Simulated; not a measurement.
# V_O (+1) in a 96-atom cell of SiO2 (P4_2/mnm)

Wanted: the geometry of V_O at charge +1 in SiO2 (P4_2/mnm), and the states that it brings. We take a cell of 96 host atoms with 1 O taken out.

Program: an electronic-structure code. Level of theory: plane-wave PAW DFT, r2SCAN; relaxation and single points of a defect supercell at fixed charge in a uniform background. Results are calculated unless marked as measured.

## (1) Set-up

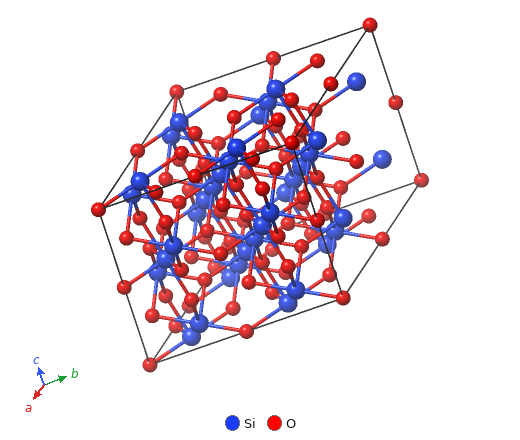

Start, viewed slightly off an axis; silicon blue, oxygen red. Bonds to atoms that aren't drawn are left out. Some periodic images of atoms are drawn too.

The cell holds 95 atoms: 32 Si and 63 O. Its edges and angles: a = 9.926 Å, b = 9.926 Å, c = 11.836 Å, α = 53.4°, β = 53.4°, γ = 73.2°. It derives from SiO2 (space group P4_2/mnm). Nearest the centre at fractional (0.528, 0.722, 0.375): Si74 at 1.76 Å, Si84 at 1.76 Å, Si28 at 1.81 Å, O82 at 2.30 Å, O78 at 2.53 Å, O80 at 2.53 Å, O88 at 2.53 Å, O79 at 2.53 Å. The cell carries charge +1.

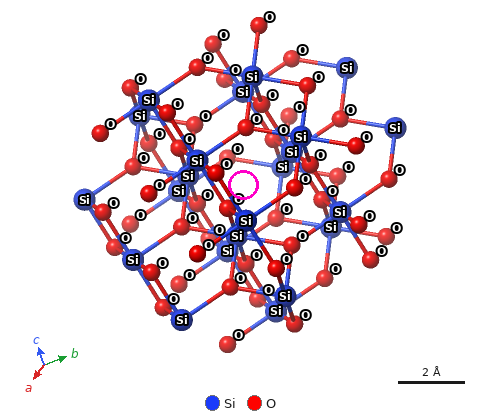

The atoms within 5 Å of the centre. A ring marks the centre wherever it is empty.

Known beforehand: the electronic dielectric constant, (3.41, 3.41, 3.58), and the static one, (11.60, 11.60, 9.01), computed on the host (DFPT, PBEsol, on the r2SCAN cell), and a cell off the functional's own equilibrium shifts the ionic part.

The cell's shortest repeat is 9.9 Å.

The total moment is held at 1 μB.

## (2) Relaxation, r2SCAN

Random displacements of about 0.05 Å break the site symmetry at the start, so that the relaxation can reach a distorted minimum if there is one. Forces are taken at one point at (¼, ¼, ¼). The cell holds 1 electron fewer than the neutral one, with a uniform background that keeps it neutral on the whole. The electron count is odd, so at least one spin is unpaired; this run locks the moment at 1 μB.

Input file qp1_M1.relax/input.yaml:

```yaml
crystal:
  lattice:
    - [0.0, 8.36959071, 5.3368095]
    - [8.36959071, 0.0, 5.3368095]
    - [8.36959071, 8.36959071, 0.0]
  atoms:
    - { symbol: Si, position: [0.0, 0.0, 0.0] }
    - { symbol: Si, position: [0.25, 0.25, 0.25] }
[... 1 atom line left out ...]
    - { symbol: Si, position: [0.375, 0.375, 0.375] }
[... 6 atom lines left out ...]
    - { symbol: O, position: [0.22194833, 0.02805167, 0.375] }
[... 2 atom lines left out ...]
    - { symbol: Si, position: [0.25, 0.25, 0.75] }
[... 1 atom line left out ...]
    - { symbol: Si, position: [0.375, 0.375, 0.875] }
[... 5 atom lines left out ...]
    - { symbol: O, position: [0.27805167, 0.47194833, 0.625] }
[... 1 atom line left out ...]
    - { symbol: O, position: [0.47194833, 0.27805167, 0.625] }
[... 1 atom line left out ...]
    - { symbol: Si, position: [0.25, 0.75, 0.25] }
[... 1 atom line left out ...]
    - { symbol: Si, position: [0.375, 0.875, 0.375] }
    - { symbol: O, position: [0.0, 0.5, 0.15305167] }
    - { symbol: O, position: [0.25, 0.75, 0.40305167] }
    - { symbol: O, position: [0.0, 0.5, 0.34694833] }
[... 2 atom lines left out ...]
    - { symbol: O, position: [0.27805167, 0.97194833, 0.125] }
    - { symbol: O, position: [0.22194833, 0.52805167, 0.375] }
    - { symbol: O, position: [0.47194833, 0.77805167, 0.125] }
[... 1 atom line left out ...]
    - { symbol: Si, position: [0.25, 0.75, 0.75] }
    - { symbol: Si, position: [0.125, 0.625, 0.625] }
[... 4 atom lines left out ...]
    - { symbol: O, position: [0.25, 0.75, 0.59694833] }
[... 1 atom line left out ...]
    - { symbol: O, position: [0.27805167, 0.97194833, 0.625] }
    - { symbol: O, position: [0.22194833, 0.52805167, 0.875] }
    - { symbol: O, position: [0.47194833, 0.77805167, 0.625] }
    - { symbol: Si, position: [0.5, 0.0, 0.0] }
[... 1 atom line left out ...]
    - { symbol: Si, position: [0.625, 0.125, 0.125] }
    - { symbol: Si, position: [0.875, 0.375, 0.375] }
    - { symbol: O, position: [0.5, 0.0, 0.15305167] }
[... 1 atom line left out ...]
    - { symbol: O, position: [0.5, 0.0, 0.34694833] }
[... 2 atom lines left out ...]
    - { symbol: O, position: [0.77805167, 0.47194833, 0.125] }
    - { symbol: O, position: [0.72194833, 0.02805167, 0.375] }
[... 1 atom line left out ...]
    - { symbol: Si, position: [0.5, 0.0, 0.5] }
[... 6 atom lines left out ...]
    - { symbol: O, position: [0.75, 0.25, 0.59694833] }
[... 1 atom line left out ...]
    - { symbol: O, position: [0.77805167, 0.47194833, 0.625] }
    - { symbol: O, position: [0.72194833, 0.02805167, 0.875] }
[... 2 atom lines left out ...]
    - { symbol: Si, position: [0.75, 0.75, 0.25] }
    - { symbol: Si, position: [0.625, 0.625, 0.125] }
    - { symbol: Si, position: [0.875, 0.875, 0.375] }
[... 1 atom line left out ...]
    - { symbol: O, position: [0.75, 0.75, 0.40305167] }
    - { symbol: O, position: [0.5, 0.5, 0.34694833] }
    - { symbol: O, position: [0.75, 0.75, 0.09694833] }
    - { symbol: O, position: [0.77805167, 0.97194833, 0.125] }
    - { symbol: O, position: [0.72194833, 0.52805167, 0.375] }
    - { symbol: O, position: [0.97194833, 0.77805167, 0.125] }
    - { symbol: Si, position: [0.5, 0.5, 0.5] }
[... 1 atom line left out ...]
    - { symbol: Si, position: [0.625, 0.625, 0.625] }
    - { symbol: Si, position: [0.875, 0.875, 0.875] }
    - { symbol: O, position: [0.5, 0.5, 0.65305167] }
[... 6 atom lines left out ...]
    - { symbol: O, position: [0.97194833, 0.77805167, 0.625] }
  host:
    repeats: [2, 2, 2]
    atoms:
      - { symbol: Si, position: [0.0, 0.0, 0.0] }
      - { symbol: Si, position: [0.5, 0.5, 0.5] }
      # ... 10 more atoms of the perfect host
total_charge: 1
basis:
  ecutwfc: 500
  xc_grid: 2
hamiltonian:
  xc: r2scan
  pseudopotentials: { kind: paw, paw: { folder: soft_1 } }
kpoints:
  mp_grid: { grid: [1, 1, 1], shift: [0.25, 0.25, 0.25] }
magnetization:
  spin_polarized: true
  initial_magnetization: 1
  spin_locking: { lock_magnetization: hard }
scf:
  occupations: { method: fixed }
  max_iter: 60
output:
  forces: true
  charged_corrections:
    epsilon: [3.41, 3.41, 3.58]
    static_epsilon: [11.6, 11.6, 9.01]
    defect_position: [0.528052, 0.721948, 0.375]
relax:
  f_tol: 0.02
  max_steps: 80
  random_displacement: { amplitude: 0.05, seed: 8898 }
checkpoint:
  write: "../qp1_M1.relax.run"
  compress: false
  write_wavefunctions: true
  write_every: 100000
```

Started as:

```bash
dft run input.yaml --threads 8 --pin off --max-ram 22609MiB --backend cpu --events-out ev --progress --plain --runs-dir out
```

Numbers of over 12 decimals in the logs are rounded to 6 here.

Log:

```text
[... repeated set-up lines and file paths are left out, and long positions are rounded to six places ...]
Warning: This run holds its total moment fixed (magnetization.spin_locking.lock_magnetization: hard) and mixes its density by anderson or broyden (scf.mixing.algorithm, typed or taken by auto). [...]
Engine: dft, aarch64-unknown-linux-gnu
Pseudopotentials: kind: paw
Pseudopotential: Si, paw, valence charge 4, recommended cutoff 500 eV (meta_gga), soft_1/Si.paw
Pseudopotential: O, paw, valence charge 6, recommended cutoff 500 eV (meta_gga), soft_1/O.paw
Functional definition: r2SCAN
  parameter k0 = 0.174
  parameter k1 = 0.065
  parameter a1 = 4.9479
  exchange = r2scan_x(k0 = k0, k1 = k1, a1 = a1)
  correlation = r2scan_c
Crystal: 95 atoms, lattice volume = 747.688 Å³
Basis set: ecut = 500 eV, 18959 PW (Γ), exchange–correlation on 150×150×180 points (8 copies of the dense FFT grid, shifted against one another)
Bands: 348, of which v1, the nominal top of the filled ones, is band 253 counted from 1 (252 counted from 0)
Symmetry: 1 space group operations
k-points: 1
Non-local potential: Si, projectors of the file, l = 0: 2, l = 1: 2, l = 2: 1
Non-local potential: O, projectors of the file, l = 0: 2, l = 1: 2, l = 2: 1
PAW form: soft (Blöchl's): semilocal exchange-correlation on the pseudo side does not see the compensation charge
PAW frozen core: Si, regenerated for the run's functional (the file was generated under x = pbe(κ = 0.804, μ = 0.219515), c = pbe(β = 0.066725))
PAW frozen core: O, regenerated for the run's functional (the file was generated under x = pbe(κ = 0.804, μ = 0.219515), c = pbe(β = 0.066725))
PAW one-centre angular grid: Si, 302 points (default); XC on 160 Gauss nodes
PAW one-centre angular grid: O, 302 points (default); XC on 160 Gauss nodes
Initial density: superposition of atomic densities (chi_scale 0.1, normalization cell, long waves kept (reshape's long-wave potential 0.19 eV rms))
Starting moments: Σ|m| = 1 μB on 95 of 95 sites
Initial wavefunctions: pseudopotential atomic-orbital guess
Functional: x = r2scan, c = r2scan; τ floored in thin density (d = 2e-4 eV/Å³)
SCF iter   1: F=—  HF=-56404.025484 eV  |F-HF|=—  |Δ(HF+E_count)|=         —  Δρ=7.58e-2 (↑7.48e-2 ↓7.58e-2)  dr2=1.42e2  dr2_τ=4.49e0  dr2_m=1.11e-1  M=1.000 μB ∫|m|=1.030 μB  β_m=1.20  ethr=3.10e-3  ⟨swp⟩=5.0  Hψ=2254  notcnv=0  defer=186
preconditioner: auto → Resta (q_TF=auto, 2.556 Å⁻¹)  ε∞=3.1  [insulator: Δε(μ)=2.384 eV  Ē_g=20.824 eV  n_scr=200 (ndim 8)  ℏωp=30.5 eV  f_vac=0.000  ε∞_Penn≈3.1]
spin=Collinear: Resta preconditioning applied to the charge; magnetization (m = ρ↑ − ρ↓) channel mixes plain (no charge-response kernel on spin).
SCF iter   2: F=—  HF=-56384.350495 eV  |F-HF|=—  |Δ(HF+E_count)|=    1.97e1  Δρ=4.04e-2 (↑4.04e-2 ↓4.02e-2)  dr2=4.10e1  dr2_τ=4.42e-1  dr2_m=1.58e-3  M=1.000 μB ∫|m|=1.090 μB  β_m=1.20  ethr=3.10e-3  ⟨swp⟩=3.0  Hψ=1221  notcnv=0  defer=187  κ⁻¹=1.0e0(r=1)
SCF iter   3: F=—  HF=-56382.599934 eV  |F-HF|=—  |Δ(HF+E_count)|=    1.75e0  Δρ=1.90e-2 (↑1.89e-2 ↓1.90e-2)  dr2=4.53e0  dr2_τ=9.65e-2  dr2_m=2.50e-3  M=1.000 μB ∫|m|=1.098 μB  β_m=1.20  ethr=3.10e-3  ⟨swp⟩=3.0  Hψ=1109  notcnv=0  defer=187  κ⁻¹=5.5e-2(r=2)
SCF iter   4: F=—  HF=-56383.372218 eV  |F-HF|=—  |Δ(HF+E_count)|=   7.72e-1  Δρ=1.22e-2 (↑1.22e-2 ↓1.22e-2)  dr2=1.48e0  dr2_τ=4.51e-2  dr2_m=6.12e-4  M=1.000 μB ∫|m|=1.094 μB  β_m=1.20  ethr=8.97e-4  ⟨swp⟩=2.0  Hψ=716  notcnv=0  defer=187  κ⁻¹=6.2e-3(r=3)
SCF iter   5: F=—  HF=-56383.722729 eV  |F-HF|=—  |Δ(HF+E_count)|=   3.51e-1  Δρ=1.17e-3 (↑1.17e-3 ↓1.17e-3)  dr2=1.65e-2  dr2_τ=7.73e-4  dr2_m=8.29e-4  M=1.000 μB ∫|m|=1.084 μB  β_m=1.20  ethr=2.94e-4  ⟨swp⟩=3.0  Hψ=1022  notcnv=0  defer=187  κ⁻¹=1.9e-4(r=4)
SCF iter   6: F=—  HF=-56383.728789 eV  |F-HF|=—  |Δ(HF+E_count)|=   6.06e-3  Δρ=7.04e-4 (↑6.99e-4 ↓7.04e-4)  dr2=6.20e-3  dr2_τ=2.92e-4  dr2_m=1.43e-5  M=1.000 μB ∫|m|=1.084 μB  β_m=1.20  ethr=3.28e-6  ⟨swp⟩=3.0  Hψ=1019  notcnv=0  defer=187  κ⁻¹=3.1e-5(r=5)
SCF iter   7: F=—  HF=-56383.729392 eV  |F-HF|=—  |Δ(HF+E_count)|=   6.03e-4  Δρ=2.81e-4 (↑2.75e-4 ↓2.81e-4)  dr2=9.24e-4  dr2_τ=3.45e-5  dr2_m=9.80e-6  M=1.000 μB ∫|m|=1.086 μB  β_m=1.20  ethr=1.23e-6  ⟨swp⟩=3.0  Hψ=1205  notcnv=0  defer=187  κ⁻¹=6.1e-6(r=6)
SCF iter   8: F=—  HF=-56383.729528 eV  |F-HF|=—  |Δ(HF+E_count)|=   1.36e-4  Δρ=8.08e-5 (↑8.08e-5 ↓7.63e-5)  dr2=1.32e-4  dr2_τ=2.63e-6  dr2_m=1.77e-6  M=1.000 μB ∫|m|=1.084 μB  β_m=1.20  ethr=1.83e-7  ⟨swp⟩=2.0  Hψ=951  notcnv=0  defer=187  κ⁻¹=2.0e-6(r=7)
SCF iter   9: F=—  HF=-56383.729563 eV  |F-HF|=—  |Δ(HF+E_count)|=   3.47e-5  Δρ=3.64e-5 (↑3.62e-5 ↓3.64e-5)  dr2=2.45e-5  dr2_τ=3.86e-7  dr2_m=3.03e-7  M=1.000 μB ∫|m|=1.084 μB  β_m=1.20  ethr=2.60e-8  ⟨swp⟩=2.0  Hψ=898  notcnv=0  defer=187  κ⁻¹=2.0e-7(r=8)
SCF iter  10: F=-56383.729547 eV  HF=-56383.729551 eV  |F-HF|=4.50e-6  |Δ(HF+E_count)|=   1.16e-5  Δρ=1.96e-5 (↑1.96e-5 ↓1.93e-5)  dr2=6.06e-6  dr2_τ=1.44e-7  dr2_m=2.58e-8  M=1.000 μB ∫|m|=1.084 μB  ethr=1.98e-9  ⟨swp⟩=3.0  Hψ=1711  notcnv=0
SCF 1 converged in 10 iterations: F = -56383.729547 eV  dr2 = 6.06e-6
  greatest PAW one-centre occupation: 0.872 electrons in one spin orbital (limit 2), on the O atom at site 54 (counted from 0), in its partial waves of l = 0
relax step   1: F+E_penalty+E_count = -56383.72954663 eV  Δ(F+E_penalty+E_count) = +0.000e0 eV  max|allowed force component| = 3.577e0 eV/Å  Δτ_max = 0.0000 Å  (10 SCF iters, dr2 threshold 1.00e-5 eV, accepted)
[... the SCF cycles and remarks between the steps are left out from here to the last step ...]
relax step   2: F+E_penalty+E_count = -56386.71899393 eV  Δ(F+E_penalty+E_count) = -2.989e0 eV  max|allowed force component| = 2.221e0 eV/Å  Δτ_max = 0.0892 Å  (7 SCF iters, dr2 threshold 1.00e-4 eV, accepted)
relax step   3: F+E_penalty+E_count = -56388.47912438 eV  Δ(F+E_penalty+E_count) = -1.760e0 eV  max|allowed force component| = 3.390e-1 eV/Å  Δτ_max = 0.1075 Å  (8 SCF iters, dr2 threshold 1.00e-4 eV, accepted)
relax step   4: F+E_penalty+E_count = -56388.49091082 eV  Δ(F+E_penalty+E_count) = -1.179e-2 eV  max|allowed force component| = 6.161e-2 eV/Å  Δτ_max = 0.0141 Å  (7 SCF iters, dr2 threshold 7.18e-6 eV, accepted)
relax step   5: F+E_penalty+E_count = -56388.49115211 eV  Δ(F+E_penalty+E_count) = -2.413e-4 eV  max|allowed force component| = 4.096e-2 eV/Å  Δτ_max = 0.0128 Å  (8 SCF iters, accepted)
SCF iter   1: F=—  HF=-56388.491025 eV  |F-HF|=—  |Δ(HF+E_count)|=         —  Δρ=1.58e-4 (↑1.58e-4 ↓1.58e-4)  dr2=6.70e-4  dr2_τ=7.25e-4  dr2_m=1.35e-5  M=1.000 μB ∫|m|=1.066 μB  β_m=1.20  ethr=8.77e-7  ⟨swp⟩=5.0  Hψ=1366  notcnv=0  defer=187
SCF iter   2: F=—  HF=-56388.491133 eV  |F-HF|=—  |Δ(HF+E_count)|=   1.08e-4  Δρ=1.15e-4 (↑1.15e-4 ↓1.13e-4)  dr2=3.33e-4  dr2_τ=2.23e-6  dr2_m=5.95e-7  M=1.000 μB ∫|m|=1.066 μB  β_m=1.20  ethr=1.33e-7  ⟨swp⟩=2.0  Hψ=1165  notcnv=0  defer=186  κ⁻¹=1.0e0(r=1)
SCF iter   3: F=—  HF=-56388.491090 eV  |F-HF|=—  |Δ(HF+E_count)|=   4.29e-5  Δρ=6.01e-5 (↑5.96e-5 ↓6.01e-5)  dr2=8.33e-5  dr2_τ=8.04e-7  dr2_m=1.10e-7  M=1.000 μB ∫|m|=1.066 μB  β_m=1.20  ethr=6.60e-8  ⟨swp⟩=2.0  Hψ=850  notcnv=0  defer=184  κ⁻¹=1.0e-1(r=2)
SCF iter   4: F=—  HF=-56388.491756 eV  |F-HF|=—  |Δ(HF+E_count)|=   6.66e-4  Δρ=2.27e-5 (↑2.10e-5 ↓2.27e-5)  dr2=8.66e-6  dr2_τ=1.29e-7  dr2_m=5.22e-8  M=1.000 μB ∫|m|=1.066 μB  β_m=1.20  ethr=1.65e-8  ⟨swp⟩=2.0  Hψ=973  notcnv=0  defer=183  κ⁻¹=2.9e-3(r=3)
SCF iter   5: F=—  HF=-56388.491758 eV  |F-HF|=—  |Δ(HF+E_count)|=   1.66e-6  Δρ=9.51e-6 (↑9.51e-6 ↓9.24e-6)  dr2=1.58e-6  dr2_τ=2.56e-8  dr2_m=1.93e-8  M=1.000 μB ∫|m|=1.066 μB  β_m=1.20  ethr=1.72e-9  ⟨swp⟩=2.0  Hψ=948  notcnv=0  defer=183  κ⁻¹=7.8e-4(r=4)
SCF iter   6: F=—  HF=-56388.491758 eV  |F-HF|=—  |Δ(HF+E_count)|=   2.40e-7  Δρ=3.50e-6 (↑3.50e-6 ↓3.37e-6)  dr2=2.10e-7  dr2_τ=3.68e-9  dr2_m=5.17e-9  M=1.000 μB ∫|m|=1.066 μB  β_m=1.20  ethr=3.12e-10  ⟨swp⟩=2.0  Hψ=958  notcnv=0  defer=183  κ⁻¹=2.1e-4(r=5)
SCF iter   7: F=-56388.491758 eV  HF=-56388.491758 eV  |F-HF|=1.11e-8  |Δ(HF+E_count)|=   5.65e-8  Δρ=1.58e-6 (↑1.58e-6 ↓1.46e-6)  dr2=3.82e-8  dr2_τ=8.53e-10  dr2_m=4.26e-10  M=1.000 μB ∫|m|=1.066 μB  ethr=1.98e-11  ⟨swp⟩=3.5  Hψ=1713  notcnv=0
SCF 6 converged in 7 iterations: F = -56388.491758 eV  dr2 = 3.82e-8
relax step   6: F+E_penalty+E_count = -56388.49175785 eV  Δ(F+E_penalty+E_count) = -6.057e-4 eV  max|allowed force component| = 1.931e-2 eV/Å  Δτ_max = 0.0042 Å  (7 SCF iters, accepted)
NSCF: frozen V_eff on 1 k-points
the band table was solved once a step of the walk had ended and its energy, with any forces and stress, was formed, with the checks that follow a solve (3600 applications of the Hamiltonian). They found nothing against the state; [...]
iter 1 solved again at ethr=7.59e-12 eV; its pass at ethr=3.10e-3 eV (dr2=3.84e-8 eV) is discarded
SCF iter   1: F=—  HF=-56388.491758 eV  |F-HF|=—  |Δ(HF+E_count)|=         —  Δρ=1.58e-6 (↑1.58e-6 ↓1.46e-6)  dr2=3.82e-8  dr2_τ=8.52e-10  dr2_m=4.26e-10  M=1.000 μB ∫|m|=1.066 μB  β_m=1.20  ethr=7.59e-12  ⟨swp⟩=1.0  Hψ=1938  notcnv=0
SCF iter   2: F=-56388.491758 eV  HF=-56388.491758 eV  |F-HF|=9.81e-9  |Δ(HF+E_count)|=   7.32e-9  Δρ=1.04e-6 (↑1.03e-6 ↓1.04e-6)  dr2=1.88e-8  dr2_τ=4.03e-10  dr2_m=1.26e-11  M=1.000 μB ∫|m|=1.066 μB  ethr=7.56e-12  ⟨swp⟩=3.0  Hψ=1361  notcnv=0
SCF 7 converged in 2 iterations: F = -56388.491758 eV  dr2 = 1.88e-8
NSCF: frozen V_eff on 1 k-points
the band table was solved once a step of the walk had ended and its energy, with any forces and stress, was formed, with the checks that follow a solve (2246 applications of the Hamiltonian). They found nothing against the state; [...]
SCF converged after 2 iterations
Stability not checked: this state was not tested for a lower state beside it, because the mixer in use, unlike msr1, does not test its closes by its own steps (another_mixer; see scf.mixing.algorithm and scf.lower_state_search)
Magnetization: 1.0000 μB (253.0000 up, 252.0000 down)
Absolute magnetization: 1.0688 μB (∫|ρ↑−ρ↓|, with the PAW one-centre terms)
Spin contamination: 0.0029 ħ² per cell (⟨S²⟩ above its minimum at these occupations)
Per-site moments (μB) at R_I (Å): [(0.000495254, 0.722232), (-7.467160355799166e-6, 0.714980), (1.583893271710691e-5, 0.725780), [... 92 left out ...]
Free energy (F): -56388.491758 eV
Harris-Foulkes:  -56388.491758 eV  (|F-HF|=9.81e-9)
Internal energy: -56388.491758 eV  (E = F + TS)
E sigma→0 (E₀):  -56388.491758 eV
Fermi energy:    11.228988 (↑ 11.228988, ↓ 9.827278) eV
--- Per-component energies (eV) ---
  E_band       = 596.089470
  E_kinetic    = 12498.126171
  E_local      = -19541.125023  (includes V_loc(G=0)·N_el)
  E_nonlocal   = 3870.924267
  E_hartree    = 7243.361418
  E_xc         = -6267.729057
  E_vxc        = -8235.233115  (∫ρ·V_xc dr)
  E_paw        = -27030.992707  (= ΣΔE_a)
  E_vpaw       = -2973.301623  (= ΣTr[D̂ρ^β])
  E_aug_tail   = 0.019817  (compensation charges beyond the density's cutoff)
  E_vtau       = 489.954763  (kinetic-family band-sum trace: ∫τ·v_τ [+ j·A + Jᵃ·Aᵃ] dr)
  E_ewald      = -27156.618495
  E_core_change = -4.458150  (= ΣΔE_core)
  E_smearing   = -0.000000  (= −TS)
  E_closure    = 0.000000  (closes the sum)
  E_deformation_potential = 19.073197  (in the stress; not in F)
  Σ components = -56388.491758   (vs F -56388.491758, Δ=0.00e0)
--- Forces (eV/Å), atoms counted from 1 ---
  atom   1  Si    -0.00728153     0.00744687    -0.00054919
  atom   2  Si     0.01143635    -0.00819361     0.00950718
  [... 25 atoms left out ...]
  atom  28  Si     0.00079376     0.00284584    -0.00280181
  [... 24 atoms left out ...]
  atom  53  O      0.00464693     0.01135196    -0.00715022
  [... 1 atom left out ...]
  atom  55  O     -0.01525561    -0.00855228    -0.00898375
  [... 18 atoms left out ...]
  atom  74  Si    -0.01038181     0.00871048     0.01721729
  [... 3 atoms left out ...]
  atom  78  O     -0.00737119    -0.01285198    -0.00447865
  atom  79  O      0.01386463     0.00509568     0.00638012
  atom  80  O      0.01264761     0.00573689    -0.00384641
  [... 1 atom left out ...]
  atom  82  O      0.01509412    -0.01396455     0.00022554
  [... 1 atom left out ...]
  atom  84  Si    -0.00755684     0.01195097    -0.01905646
  [... 3 atoms left out ...]
  atom  88  O     -0.00711520    -0.01150126     0.00354570
  [... 7 atoms left out ...]
  max |Σ_I F_I| component: 6.37e-3 eV/Å
--- Charged-cell corrections in eV (Makov–Payne, q = +1.000 e, ε = [11.600, 11.600, 9.010]) ---
  F (periodic)     = -56388.491758  (uncorrected; the corrections below are reported, never added to it)
  E_corr1          = +0.214881  (monopole, q²α_M/2ε̄L, of the cell on which ε is isotropic)
  F Makov-Payne    = -56388.276877  (F + E_corr1; no measured alignment; for a localised charge, not one spread in a band: unchecked)
  no potential alignment in this run, which stands beside a crystal: run the host's input off dft write-host-input, and read the two finished runs by dft place-levels (neither reads a slab, a wire or a sheet, whose cell leaves a vacuum)
--- Band table (eV) ---
  k-point 0 ↑: bands = ["-13.4286", "-12.7536", "-12.5688", "-12.4795", [... 340 left out ...] "23.7428", "23.7667", "23.8072", "23.8489"]
  k-point 0 ↓: bands = ["-13.4214", "-12.7491", "-12.5518", "-12.4733", [... 340 left out ...] "23.7526", "23.7770", "23.8192", "23.8620"]
--- Relaxed structure (6 steps of the walk, 6 accepted, 0 SCFs on fresh bases) ---
  F+E_penalty+E_count = -56388.49175785 eV   max|allowed force component| = 1.931e-2 eV/Å
  atoms:
    - { symbol: Si, position: [0.001465, 0.001248, -0.001316] }
    - { symbol: Si, position: [0.249111, 0.254738, 0.248095] }
    [... 25 atoms left out ...]
    - { symbol: Si, position: [0.359252, 0.891224, 0.374797] }
    [... 24 atoms left out ...]
    - { symbol: O, position: [0.499858, -0.006132, 0.157551] }
    [... 1 atom left out ...]
    - { symbol: O, position: [0.499699, -0.005812, 0.348653] }
    [... 18 atoms left out ...]
    - { symbol: Si, position: [0.759570, 0.748362, 0.246064] }
    [... 3 atoms left out ...]
    - { symbol: O, position: [0.747400, 0.750204, 0.402397] }
    - { symbol: O, position: [0.500263, 0.503053, 0.347212] }
    - { symbol: O, position: [0.747504, 0.750093, 0.100159] }
    [... 1 atom left out ...]
    - { symbol: O, position: [0.720507, 0.529955, 0.374792] }
    [... 1 atom left out ...]
    - { symbol: Si, position: [0.502102, 0.490874, 0.503545] }
    [... 3 atoms left out ...]
    - { symbol: O, position: [0.500383, 0.502960, 0.649438] }
    [... 7 atoms left out ...]
```

Elapsed: 2.8 min, on 8 threads of Arm Neoverse V2, shared host; peak memory 4.2 GiB; 22 min of CPU time.

(Continued in part 2 of 2.)

[Logs are printed without paths, hosts, clocks, repeated set-up lines and the standing remarks that a program may print on its own settings, such as how far it seeks lower states.]

[Hosts, paths, dates, database ids (printed as entryN), source tags and the programs' standing remarks are cut or masked in the printed files.]

[A defect's name tells the site on which it was built; relaxed atoms can leave that site.]

[For some hosts the program warned that the k-mesh of the response run may be too coarse for force constants and the static dielectric constant; such warnings are not shown here.]
